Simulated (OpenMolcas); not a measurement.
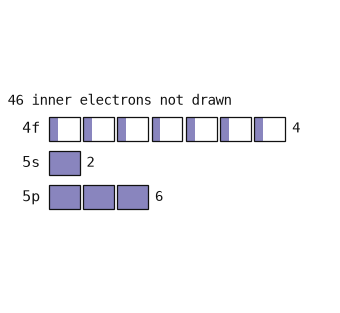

Fig. 1: The outer shells of the leading configuration of the lowest level: a box for each of the 2l + 1 orbitals, shaded by the share of the shell that is filled, with the electron count at the right.

**Multiconfigurational calculation: Pm³⁺ (part 1 of 2)**

Pm³⁺, among 8 point charges of −1 e at 2.97 Å, hexagonal bipyramid (D6h), axial distortion 0.93, whose field is part of the energies. Computed at this level: state-averaged CASSCF, active space 4 electrons in the shell 4f, basis ANO-RCC-VTZP, DKH2 scalar Hamiltonian, spin-orbit coupling by RASSI with atomic mean-field integrals (OpenMolcas).

**The input**
```
&GATEWAY
Coord
1

Pm 0.0 0.0 0.0
Basis=ANO-RCC-VTZP
Group=XYZ
NoMove
AngMom=0.0 0.0 0.0
AMFI
XField
4 Angstrom 0
2.970000 0.000000 0.000000 -1.000000
1.485000 2.572095 0.000000 -1.000000
1.485000 -2.572095 0.000000 -1.000000
0.000000 0.000000 2.762100 -1.000000
&SEWARD
&RASSCF
FileOrb=start.orb
Symmetry=1
Spin=5
nActEl=4 0 0
Inactive=15 12
Ras2=0 7
CIRoot=35 35 1
SDav=35
CIMx=300
Iter=120 100
PrWF=0.3
OrbListing=Nothing
MaxOrb=0
>>> COPY $Project.JobIph JOB001
&RASSCF
FileOrb=start.orb
Symmetry=1
Spin=3
nActEl=4 0 0
Inactive=15 12
Ras2=0 7
CIRoot=162 162 1
SDav=210
CIMx=300
Iter=120 100
PrWF=0.3
OrbListing=Nothing
MaxOrb=0
CIOnly
>>> COPY $Project.JobIph JOB002
&RASSCF
FileOrb=start.orb
Symmetry=1
Spin=1
nActEl=4 0 0
Inactive=15 12
Ras2=0 7
CIRoot=162 162 1
SDav=196
CIMx=300
Iter=120 100
PrWF=0.3
OrbListing=Nothing
MaxOrb=0
CIOnly
>>> COPY $Project.JobIph JOB003
&RASSI
NrOfJobIphs=3 33 106 31
1 2 3 4 5 6 7 8 9 10 11 12 13 14 15 16 17 18 19 20 21 22 23 24 25 26 27
28 29 30 31 32 33
1 2 3 4 5 6 7 8 9 10 11 12 13 14 15 16 17 18 19 20 21 22 23 24 25 26 27
28 29 30 31 32 33 34 35 36 37 38 39 40 41 42 43 44 45 46 47 48 49 50 51
52 53 54 55 56 57 58 59 60 61 62 63 64 65 66 67 68 69 70 71 72 73 74 75
76 77 78 79 80 81 82 83 84 85 86 87 88 89 90 91 92 93 94 95 96 97 98 99
100 101 102 103 104 105 106
1 2 3 4 5 6 7 8 9 10 11 12 13 14 15 16 17 18 19 20 21 22 23 24 25 26 27
28 29 30 31
IphNames
JOB001
JOB002
JOB003
EJob
SpinOrbit
DIPRint=1.0
SOCoupling=1000.0
Subsets=2
Property=9
'ANGMOM' 1 'ANGMOM' 2 'ANGMOM' 3 'MLTPL  1' 1 'MLTPL  1' 2 'MLTPL  1' 3
'AMFI' 1 'AMFI' 2 'AMFI' 3
SOProperty=3
'ANGMOM' 1 'ANGMOM' 2 'ANGMOM' 3
```

The file start.orb holds starting orbitals from an earlier step. A driver script formed the levels outside the program, from RASSI's spin-orbit matrix and the active-space energies, averaged over the components of each term or state.

Command:
```bash
OMP_NUM_THREADS=1 MOLCAS_MEM=2252 MOLCAS_PROJECT=a pymolcas a.inp > a.log  # once for each step of the input, in one work folder
```

**The program's output (extracts)**
```
--- SEWARD ---
Basis set label: PM.ANO-RCC...8S7P5D3F2G1H.

      Electronic valence basis set:
      ------------------
      Associated Effective Charge  61.000000 au
      Associated Actual Charge     61.000000 au
      Nuclear Model: Point charge

      Shell  nPrim  nBasis  Cartesian Spherical Contaminant
         s      25       8        X
         p      22       7        X
         d      15       5                 X
         f      11       3                 X
         g       4       2                 X
         h       2       1                 X
                  Relativistic Douglas-Kroll-Hess integrals:
                    - DKH order of Hamiltonian: 2
                    - DKH order of Properties : 0
                  Atomic mean-field integrals
--- RASSCF ---
Wave function specifications:
      -----------------------------

      Number of closed shell electrons          54
      Number of electrons in active shells       4
      Max number of holes in RAS1 space          0
      Max nr of electrons in RAS3 space          0
      Number of inactive orbitals               27
      Number of active orbitals                  7
      Number of secondary orbitals              70
      Spin quantum number                      2.0
      State symmetry                             1
Orbital specifications:
      -----------------------

      Symmetry species                           1   2
                                                ag  au
      Frozen orbitals                            0   0
      Inactive orbitals                         15  12
      Active orbitals                            0   7
      RAS1 orbitals                              0   0
      RAS2 orbitals                              0   7
      RAS3 orbitals                              0   0
      Secondary orbitals                        36  34
      Deleted orbitals                           0   0
      Number of basis functions                 51  53
      Number of CSFs                            35
      Number of root(s) required                35
      Iter CI   SX   CI       RASSCF       Energy    max ROT     max BLB   max BLB  Level Ln srch  Step   QN
          iter iter root      energy       change     param      element    value   shift minimum  type update
 Nr of preliminary CI iterations:   1
      Total energies have been shifted. Add               -10000.00 au
        1   1   12    0   -15.04054813    0.00E+00   1.05E-01*  11  24 2 -2.85E-01*  0.02   0.00    SX    NO
        2   1   13    0   -15.14419884   -1.04E-01*  7.05E-02   13  22 1 -1.46E-01*  0.46   0.00    SX    NO
        3   1   13    0   -15.17705412   -3.29E-02* -3.62E-02   12  21 1  7.62E-02*  0.23   0.00    SX    NO
        4   1   14    0   -15.18377332   -6.72E-03* -2.47E-02   11  20 1 -4.55E-02*  0.36   0.00    SX    NO
        5   1   14    0   -15.18673074   -2.96E-03* -8.76E-03   13  22 1  2.76E-02*  0.28   0.63    QN   YES
        6   1   11    0   -15.18828553   -1.55E-03*  4.73E-04    9  18 1 -1.03E-03*  0.30   1.03    QN   YES
        7   1   10    0   -15.18828689   -1.36E-06*  4.49E-04   16  25 2 -1.02E-04*  0.31   0.85    QN   YES
        8   1   10    0   -15.18828700   -1.10E-07* -1.87E-04    9  18 1  1.27E-04*  0.31   0.63    QN   YES
        9   1    7    0   -15.18828707   -6.85E-08*  2.63E-05   11  21 2  1.02E-05   0.31   0.99    QN   YES
       10   1    7    0   -15.18828707   -3.66E-10   1.26E-05   16  28 2  5.26E-06   0.31   0.59    QN   YES
      Convergence after 10 iterations
       11   1    7    0   -15.18828707   -4.64E-10   1.26E-05   12  16 2  1.92E-06   0.31   0.59    QN   YES
      Natural orbitals and occupation numbers for root  1
      sym 2:   0.541463   0.540849   0.999999   0.001668   0.998332   0.458537   0.459151
      Natural orbitals and occupation numbers for root  2
      sym 2:   0.541462   0.540848   0.998332   0.001668   1.000000   0.458538   0.459152
      Natural orbitals and occupation numbers for root  3
      sym 2:   0.614599   0.723545   0.540168   0.519371   0.459827   0.757083   0.385407
::    RASSCF root number  1 Total energy: -10015.25757247
::    RASSCF root number  2 Total energy: -10015.25757247
::    RASSCF root number  3 Total energy: -10015.25750577
::    RASSCF root number  4 Total energy: -10015.25750577
::    RASSCF root number  5 Total energy: -10015.25737131
::    RASSCF root number  6 Total energy: -10015.25734185
::    RASSCF root number  7 Total energy: -10015.25733977
::    RASSCF root number  8 Total energy: -10015.25726179
::    RASSCF root number  9 Total energy: -10015.25712703
::    RASSCF root number 10 Total energy: -10015.25712703
::    RASSCF root number 11 Total energy: -10015.25700512
::    RASSCF root number 12 Total energy: -10015.25700512
::    RASSCF root number 13 Total energy: -10015.25696110
::    RASSCF root number 14 Total energy: -10015.18855341
::    RASSCF root number 15 Total energy: -10015.18855341
::    RASSCF root number 16 Total energy: -10015.18843434
::    RASSCF root number 17 Total energy: -10015.18843434
::    RASSCF root number 18 Total energy: -10015.18829595
::    RASSCF root number 19 Total energy: -10015.18828470
::    RASSCF root number 20 Total energy: -10015.18793147
::    RASSCF root number 21 Total energy: -10015.18787193
::    RASSCF root number 22 Total energy: -10015.14917478
::    RASSCF root number 23 Total energy: -10015.14910617
::    RASSCF root number 24 Total energy: -10015.14910617
::    RASSCF root number 25 Total energy: -10015.14901002
::    RASSCF root number 26 Total energy: -10015.14901002
::    RASSCF root number 27 Total energy: -10015.14864545
::    RASSCF root number 28 Total energy: -10015.14864545
::    RASSCF root number 29 Total energy: -10015.14852770
::    RASSCF root number 30 Total energy: -10015.14846386
--- RASSCF ---
Wave function specifications:
      -----------------------------

      Number of closed shell electrons          54
      Number of electrons in active shells       4
      Max number of holes in RAS1 space          0
      Max nr of electrons in RAS3 space          0
      Number of inactive orbitals               27
      Number of active orbitals                  7
      Number of secondary orbitals              70
      Spin quantum number                      1.0
      State symmetry                             1
Orbital specifications:
      -----------------------

      Symmetry species                           1   2
                                                ag  au
      Frozen orbitals                            0   0
      Inactive orbitals                         15  12
      Active orbitals                            0   7
      RAS1 orbitals                              0   0
      RAS2 orbitals                              0   7
      RAS3 orbitals                              0   0
      Secondary orbitals                        36  34
      Deleted orbitals                           0   0
      Number of basis functions                 51  53
      Number of CSFs                           210
      Number of root(s) required               162
      Iter CI   SX   CI       RASSCF       Energy    max ROT     max BLB   max BLB  Level Ln srch  Step   QN
          iter iter root      energy       change     param      element    value   shift minimum  type update
 Nr of preliminary CI iterations:   1
        1   1    0    0-10015.09439606    0.00E+00   0.00E+00   16  32 2 -7.22E-03*  0.00   0.00    SX    NO
      Natural orbitals and occupation numbers for root  1
      sym 2:   0.547887   0.573697   0.604364   0.552576   0.604364   0.573697   0.543414
      Natural orbitals and occupation numbers for root  2
      sym 2:   0.601532   0.575165   0.548649   0.540257   0.591968   0.597853   0.544577
      Natural orbitals and occupation numbers for root  3
      sym 2:   0.548538   0.574609   0.591939   0.598186   0.601563   0.540480   0.544684
::    RASSCF root number  1 Total energy: -10015.17506586
::    RASSCF root number  2 Total energy: -10015.17505431
::    RASSCF root number  3 Total energy: -10015.17505430
::    RASSCF root number  4 Total energy: -10015.17502230
::    RASSCF root number  5 Total energy: -10015.17502230
::    RASSCF root number  6 Total energy: -10015.17497858
::    RASSCF root number  7 Total energy: -10015.17497615
::    RASSCF root number  8 Total energy: -10015.17493237
::    RASSCF root number  9 Total energy: -10015.17493237
::    RASSCF root number 10 Total energy: -10015.17493074
::    RASSCF root number 11 Total energy: -10015.17493074
::    RASSCF root number 12 Total energy: -10015.17489589
::    RASSCF root number 13 Total energy: -10015.17489589
::    RASSCF root number 14 Total energy: -10015.17488843
::    RASSCF root number 15 Total energy: -10015.17488828
::    RASSCF root number 16 Total energy: -10015.15243433
::    RASSCF root number 17 Total energy: -10015.15243433
::    RASSCF root number 18 Total energy: -10015.15226448
::    RASSCF root number 19 Total energy: -10015.15223929
::    RASSCF root number 20 Total energy: -10015.15215444
::    RASSCF root number 21 Total energy: -10015.15215444
::    RASSCF root number 22 Total energy: -10015.15191508
::    RASSCF root number 23 Total energy: -10015.15191508
::    RASSCF root number 24 Total energy: -10015.15162487
::    RASSCF root number 25 Total energy: -10015.15162487
::    RASSCF root number 26 Total energy: -10015.15151188
::    RASSCF root number 27 Total energy: -10015.14360183
::    RASSCF root number 28 Total energy: -10015.14355253
::    RASSCF root number 29 Total energy: -10015.14354942
::    RASSCF root number 30 Total energy: -10015.14354942
--- RASSCF ---
Wave function specifications:
      -----------------------------

      Number of closed shell electrons          54
      Number of electrons in active shells       4
      Max number of holes in RAS1 space          0
      Max nr of electrons in RAS3 space          0
      Number of inactive orbitals               27
      Number of active orbitals                  7
      Number of secondary orbitals              70
      Spin quantum number                      0.0
      State symmetry                             1
Orbital specifications:
      -----------------------

      Symmetry species                           1   2
                                                ag  au
      Frozen orbitals                            0   0
      Inactive orbitals                         15  12
      Active orbitals                            0   7
      RAS1 orbitals                              0   0
      RAS2 orbitals                              0   7
      RAS3 orbitals                              0   0
      Secondary orbitals                        36  34
      Deleted orbitals                           0   0
      Number of basis functions                 51  53
      Number of CSFs                           196
      Number of root(s) required               162
      Iter CI   SX   CI       RASSCF       Energy    max ROT     max BLB   max BLB  Level Ln srch  Step   QN
          iter iter root      energy       change     param      element    value   shift minimum  type update
 Nr of preliminary CI iterations:   1
        1   1    0    0-10015.02479949    0.00E+00   0.00E+00   16  32 2 -1.30E-02*  0.00   0.00    SX    NO
      Natural orbitals and occupation numbers for root  1
      sym 2:   0.484139   0.682098   0.420375   0.945855   0.420381   0.682098   0.365054
      Natural orbitals and occupation numbers for root  2
      sym 2:   0.723937   0.627289   0.230852   0.874903   0.564785   0.648292   0.329942
      Natural orbitals and occupation numbers for root  3
      sym 2:   0.397010   0.606554   0.755344   0.870611   0.479046   0.673320   0.218117
::    RASSCF root number  1 Total energy: -10015.12491877
::    RASSCF root number  2 Total energy: -10015.12491319
::    RASSCF root number  3 Total energy: -10015.12491319
::    RASSCF root number  4 Total energy: -10015.12489712
::    RASSCF root number  5 Total energy: -10015.12489712
::    RASSCF root number  6 Total energy: -10015.12488314
::    RASSCF root number  7 Total energy: -10015.12478647
::    RASSCF root number  8 Total energy: -10015.12474439
::    RASSCF root number  9 Total energy: -10015.12474439
::    RASSCF root number 10 Total energy: -10015.12464378
::    RASSCF root number 11 Total energy: -10015.12464378
::    RASSCF root number 12 Total energy: -10015.12450038
::    RASSCF root number 13 Total energy: -10015.12449636
::    RASSCF root number 14 Total energy: -10015.12431766
::    RASSCF root number 15 Total energy: -10015.12431766
::    RASSCF root number 16 Total energy: -10015.12413279
::    RASSCF root number 17 Total energy: -10015.12413279
::    RASSCF root number 18 Total energy: -10015.10977566
::    RASSCF root number 19 Total energy: -10015.10977566
::    RASSCF root number 20 Total energy: -10015.10961260
::    RASSCF root number 21 Total energy: -10015.10952679
::    RASSCF root number 22 Total energy: -10015.10952679
::    RASSCF root number 23 Total energy: -10015.09869521
::    RASSCF root number 24 Total energy: -10015.09865532
::    RASSCF root number 25 Total energy: -10015.09823098
::    RASSCF root number 26 Total energy: -10015.09823098
::    RASSCF root number 27 Total energy: -10015.09817132
::    RASSCF root number 28 Total energy: -10015.09817132
::    RASSCF root number 29 Total energy: -10015.09762255
::    RASSCF root number 30 Total energy: -10015.09762255
```

(Continued in part 2.) Outcome of the run: converged.

Time and hardware: the OpenMolcas run behind this took 97 s (wall time) on one thread of Intel Xeon Platinum 8259CL (Skylake/Cascade Lake). The host was shared with other jobs, which can slow a run.
